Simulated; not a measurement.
# Energy cuts through the bands of monolayer TaSeS

A single sheet of TaSeS, cut from the crystal (space group P3m1), with relaxed atoms (a = 3.433 Å in the plane). On the left, the states along lines of the zone; on the right, cuts at fixed wave vector, each scaled to its own maximum. Computed with PBEsol (a plane-wave cutoff of 420 eV and 12 × 12 × 1 k-points). Zero is the Fermi level.

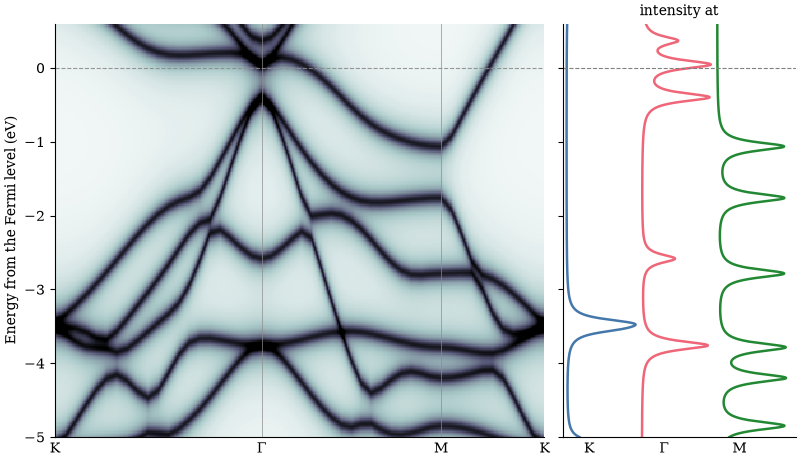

Bands cross the Fermi level on this path, so the sheet is a metal in this calculation. The layer is polar: the vacuum levels on its two sides differ by 0.4 eV, and that field shifts the states of one face against those of the other. Read downwards, the filled peaks at M begin at −1.07, −1.76 and −2.79 eV.

For this picture levels are drawn 140 meV wide (full width at half height), and joined by number between the computed points, so a crossing can look like a narrow gap; dark means much weight. Intensities here are pure spectral weight; light polarisation and matrix elements would change them. Photoemission itself sees only the part below zero. Whether TaSeS takes this crystal structure at room conditions isn't tested here. The run has no spin–orbit coupling, which matters for Ta.

Cost of the run (SCF, states at listed k-points, fields at the nuclei and DOS, PBEsol, spin-polarised, TaSeS, 3 atoms, k-mesh 12×12×1, cutoff 420 eV): 28 s of wall time on 2 threads of Arm Neoverse V2, shared host.
